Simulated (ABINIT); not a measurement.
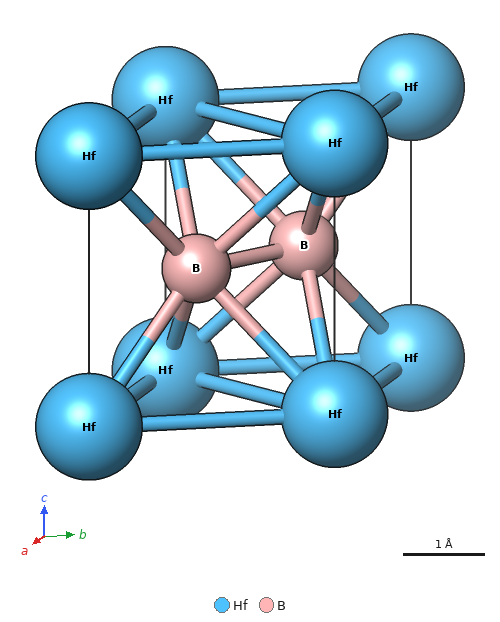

Figure 1. The structure (ball-and-stick view of the cell of the calculation, seen slightly off an axis). An atom can appear more than once, as a periodic image. Near neighbours in the periodic cell (some may lie outside the picture): Hf has 12 B at 2.51 Å and 6 Hf at 3.14 Å; B has 3 B at 1.81 Å and 6 Hf at 2.51 Å.

**Positron calculation, with input and output: HfB2 (part 1 of 2)**

- system: HfB2 (P6/mmm, 3 atoms in the cell)
- method: Kohn-Sham DFT of a periodic cell, PBE, JTH PAW PBE v2.0, no spin polarisation (ABINIT 10.8.3)

The structure derives from an entry of the Crystallography Open Database.

Input file
```
# Datasets
ndtset 2

# Pseudopotentials
pp_dirpath "./"
pseudos "Hf.GGA_PBE-JTH.xml, B.GGA_PBE-JTH.xml"

# Structure
acell 5.9337400313 5.9337400314 6.5762469137
rprim
     1.0000000000     0.0000000000     0.0000000000
    -0.5000000000     0.8660254038     0.0000000000
     0.0000000000     0.0000000000     1.0000000000
ntypat 2
znucl 72 5
natom 3
typat 1 2 2
xred
            0.0            0.0            0.0
            2/3            1/3            1/2
            1/3            2/3            1/2

# Plane-wave basis
ecut 380.959407 eV
pawecutdg 28.0

# Exchange and correlation
ixc 11

# SCF cycle
nstep 80

# Output
iomode 3
prteig 0
prtebands 0
prtwf 0

# Dataset 1: electrons
kptopt1 1
ngkpt1 7 7 6
nshiftk1 1
shiftk1 0.0 0.0 0.0
nband1 13
occopt1 3
tsmear1 0.00183747
tolvrs1 1.0e-10
prtden1 1

# Dataset 2: positron in the electrons' density
positron2 1
ixcpositron2 11
getden2 1
kptopt2 0
nkpt2 1
kpt2 0.0 0.0 0.0
nband2 1
occopt2 2
occ2 1.0
posocc2 1.0
toldfe2 1.0e-7
nline2 10
nnsclo2 2
optforces2 0
optstress2 0
prtden2 0
```

Machine: 1 thread of Arm Neoverse V1, 24 GiB of memory available, shared host.

Command:
```bash
abinit run.abi > log 2>&1
```

What the program printed
```
.Version 10.8.3 of ABINIT
 DATASET    1 : space group P6/m m m (#191); Bravais hP (primitive hexag.)
================================================================================
 Values of the parameters that define the memory need for DATASET  1.
     intxc =       0    ionmov =       0      iscf =      17    lmnmax =      18
     lnmax =       6     mgfft =      24  mpssoang =       3    mqgrid =    3001
     natom =       3  nloc_mem =       2    nspden =       1   nspinor =       1
    nsppol =       1      nsym =      24    n1xccc =       1    ntypat =       2
    occopt =       3   xclevel =       2
       mpw =         512          nfft =        9600          nkpt =          32
 PAW method is used; the additional fine FFT grid is defined by:
   mgfftf=        32    nfftf =     28800
================================================================================
================================================================================

 DATASET    2 : space group P6/m m m (#191); Bravais hP (primitive hexag.)
================================================================================
 Values of the parameters that define the memory need for DATASET  2.
     intxc =       0    ionmov =       0      iscf =      17    lmnmax =      18
     lnmax =       6     mgfft =      24  mpssoang =       3    mqgrid =    3001
     natom =       3  nloc_mem =       2    nspden =       1   nspinor =       1
    nsppol =       1      nsym =      24    n1xccc =       1    ntypat =       2
    occopt =       2   xclevel =       2
       mpw =         252          nfft =        9600          nkpt =           1
 PAW method is used; the additional fine FFT grid is defined by:
   mgfftf=        32    nfftf =     28800
================================================================================
================================================================================

--------------------------------------------------------------------------------
------------- Echo of variables that govern the present computation ------------
--------------------------------------------------------------------------------
 -outvars: echo values of preprocessed input variables --------
            acell      5.9337400313E+00  5.9337400314E+00  6.5762469137E+00 Bohr
              amu      1.78490000E+02  1.08110000E+01
             ecut      1.40000000E+01 Hartree
           getden1          0
           getden2          1
              ixc          11
      ixcpositron1          1
      ixcpositron2         11
           jdtset        1    2
           kptopt1          1
           kptopt2          0
         kptrlatt        7    0    0      0    7    0      0    0    6
          kptrlen1     3.94574815E+01
          kptrlen2     3.00000000E+01
            natom           3
            nband1         13
            nband2          1
           ndtset           2
            ngfft          20      20      24
          ngfftdg          30      30      32
             nkpt1         32
             nkpt2          1
            nline1          4
            nline2         10
           nnsclo1          0
           nnsclo2          2
            nstep          80
             nsym          24
           ntypat           2
           occopt1          3
           occopt2          2
        optforces1          2
        optforces2          0
        optstress1          1
        optstress2          0
        pawecutdg      2.80000000E+01 Hartree
         positron1          0
         positron2          1
           prtden1          1
           prtden2          0
        prtebands           0
           prteig           0
            prtwf           0
            rprim      1.0000000000E+00  0.0000000000E+00  0.0000000000E+00
                      -5.0000000000E-01  8.6602540380E-01  0.0000000000E+00
                       0.0000000000E+00  0.0000000000E+00  1.0000000000E+00
           shiftk1     0.00000000E+00  0.00000000E+00  0.00000000E+00
           shiftk2     5.00000000E-01  5.00000000E-01  5.00000000E-01
          spgroup         191
           toldfe1     0.00000000E+00 Hartree
           toldfe2     1.00000000E-07 Hartree
           tolvrs1     1.00000000E-10
           tolvrs2     0.00000000E+00
           tsmear1     1.83747000E-03 Hartree
           tsmear2     1.00000000E-02 Hartree
            typat      1  2  2
           useylm           1
           xangst      0.0000000000E+00  0.0000000000E+00  0.0000000000E+00
                       1.5699999989E+00  9.0643992204E-01  1.7399999988E+00
                      -1.7639417414E-11  1.8128798441E+00  1.7399999988E+00
            xcart      0.0000000000E+00  0.0000000000E+00  0.0000000000E+00
                       2.9668700156E+00  1.7129232022E+00  3.2881234569E+00
                      -3.3333667932E-11  3.4258464045E+00  3.2881234569E+00
             xred      0.0000000000E+00  0.0000000000E+00  0.0000000000E+00
                       6.6666666667E-01  3.3333333333E-01  5.0000000000E-01
                       3.3333333333E-01  6.6666666667E-01  5.0000000000E-01
            znucl       72.00000    5.00000

================================================================================

 chkinp: Checking input parameters for consistency, jdtset=   1.

 chkinp: Checking input parameters for consistency, jdtset=   2.

================================================================================
== DATASET  1 ==================================================================

--- !DatasetInfo
iteration_state: {dtset: 1, }
dimensions: {natom: 3, nkpt: 32, mband: 13, nsppol: 1, nspinor: 1, nspden: 1, mpw: 512, }
cutoff_energies: {ecut:  14.0, pawecutdg:  28.0, }
electrons: {nelect:   1.80000000E+01, charge:   0.00000000E+00, occopt:   3.00000000E+00, tsmear:   1.83747000E-03, }
meta: {optdriver: 0, ionmov: 0, optcell: 0, iscf: 17, paral_kgb: 0, }
...

 Exchange-correlation functional for the present dataset will be:
  GGA: Perdew-Burke-Ernzerhof functional - ixc=11
  J.P.Perdew, K.Burke, M.Ernzerhof, PRL 77, 3865 (1996)

 Real(R)+Recip(G) space primitive vectors, cartesian coordinates (Bohr,Bohr^-1):
 R(1)=  5.9337400  0.0000000  0.0000000  G(1)=  0.1685278  0.0972996  0.0000000
 R(2)= -2.9668700  5.1387696  0.0000000  G(2)=  0.0000000  0.1945991  0.0000000
 R(3)=  0.0000000  0.0000000  6.5762469  G(3)=  0.0000000  0.0000000  0.1520624
 Unit cell volume ucvol=  2.0052373E+02 bohr^3
 Angles (23,13,12)=  9.00000000E+01  9.00000000E+01  1.20000000E+02 degrees

 Coarse grid specifications (used for wave-functions):

 getcut: wavevector=  0.0000  0.0000  0.0000  ngfft=  20  20  24
         ecut(hartree)=     14.000   => boxcut(ratio)=   2.00112

 Fine grid specifications (used for densities):

 getcut: wavevector=  0.0000  0.0000  0.0000  ngfft=  30  30  32
         ecut(hartree)=     28.000   => boxcut(ratio)=   2.04281

--- Pseudopotential description ------------------------------------------------
- pspini: atom type   1  psp file is ./Hf.GGA_PBE-JTH.xml
 Pseudopotential format is: paw10
 basis_size (lnmax)=  6 (lmn_size= 18), orbitals=   0   0   1   1   2   2
 Spheres core radius: rc_sph= 2.41119446
 Shapefunction is SIN type: shapef(r)=[sin(pi*r/rshp)/(pi*r/rshp)]**2
 Radius for shape functions =  2.41119446
 Compensation charge density is not taken into account in XC energy/potential

- pspini: atom type   2  psp file is ./B.GGA_PBE-JTH.xml
 Pseudopotential format is: paw10
 basis_size (lnmax)=  4 (lmn_size=  8), orbitals=   0   0   1   1
 Spheres core radius: rc_sph= 1.70616958
 Shapefunction is SIN type: shapef(r)=[sin(pi*r/rshp)/(pi*r/rshp)]**2
 Radius for shape functions =  1.40269776
 Compensation charge density is not taken into account in XC energy/potential

   1.82194203E+03                                ecore*ucvol(ha*bohr**3)
--------------------------------------------------------------------------------

================================================================================

--- !BeginCycle
iteration_state: {dtset: 1, }
solver: {iscf: 17, nstep: 80, nline: 4, wfoptalg: 10, }
tolerances: {tolvrs: 1.00E-10, }
...

     iter   Etot(hartree)      deltaE(h)  residm     nres2
 ETOT  1  -55.555755942068    -5.556E+01 1.486E+00 3.321E+00
 ETOT  2  -55.869247283339    -3.135E-01 7.601E-02 1.507E-01
 ETOT  3  -55.868388752350     8.585E-04 1.231E-02 1.253E-02
 ETOT  4  -55.868460492199    -7.174E-05 1.682E-02 1.041E-03
 ETOT  5  -55.868457182762     3.309E-06 6.008E-03 1.253E-05
 ETOT  6  -55.868457752177    -5.694E-07 4.084E-03 3.324E-06
 ETOT  7  -55.868457729319     2.286E-08 1.194E-03 1.277E-07
 ETOT  8  -55.868457729561    -2.417E-10 5.252E-04 7.304E-09
 ETOT  9  -55.868457729543     1.756E-11 4.219E-04 1.961E-10
 ETOT 10  -55.868457729509     3.352E-11 4.024E-04 4.005E-11

 At SCF step   10       nres2   =  4.01E-11 < tolvrs=  1.00E-10 =>converged.

 Cartesian components of stress tensor (hartree/bohr^3)
  sigma(1 1)= -5.42778628E-06  sigma(3 2)=  0.00000000E+00
  sigma(2 2)= -5.42778944E-06  sigma(3 1)=  0.00000000E+00
  sigma(3 3)= -2.44560019E-06  sigma(2 1)=  4.40819627E-13

--- !ResultsGS
iteration_state: {dtset: 1, }
comment   : Summary of ground state results
lattice_vectors:
- [  5.9337400,   0.0000000,   0.0000000, ]
- [ -2.9668700,   5.1387696,   0.0000000, ]
- [  0.0000000,   0.0000000,   6.5762469, ]
lattice_lengths: [   5.93374,    5.93374,    6.57625, ]
lattice_angles: [ 90.000,  90.000, 120.000, ] # degrees, (23, 13, 12)
lattice_volume:   2.0052373E+02
convergence: {deltae:  3.352E-11, res2:  4.005E-11, residm:  4.024E-04, diffor: null, }
etotal    :  -5.58684577E+01
entropy   :   0.00000000E+00
fermie    :   1.08998878E-01
cartesian_stress_tensor: # hartree/bohr^3
- [ -5.42778628E-06,   4.40819627E-13,   0.00000000E+00, ]
- [  4.40819627E-13,  -5.42778944E-06,   0.00000000E+00, ]
- [  0.00000000E+00,   0.00000000E+00,  -2.44560019E-06, ]
pressure_GPa:   1.3044E-01
xred      :
- [  0.0000E+00,   0.0000E+00,   0.0000E+00, Hf]
- [  6.6667E-01,   3.3333E-01,   5.0000E-01,  B]
- [  3.3333E-01,   6.6667E-01,   5.0000E-01,  B]
cartesian_forces: # hartree/bohr
- [ -3.78154588E-29,  -2.18327653E-29,  -0.00000000E+00, ]
- [ -1.05883285E-28,  -8.73310614E-29,  -0.00000000E+00, ]
- [  1.43698744E-28,   1.09163827E-28,  -0.00000000E+00, ]
force_length_stats: {min:   4.36655307E-29, max:   1.80460716E-28, mean:   1.20459261E-28, }
...

 Integrated electronic density in atomic spheres:
 ------------------------------------------------
 Atom  Sphere_radius  Integrated_density
    1        2.41119          9.69387800
    2        1.70617          1.84972036
    3        1.70617          1.84972036

================================================================================

 ----iterations are completed or convergence reached----
```
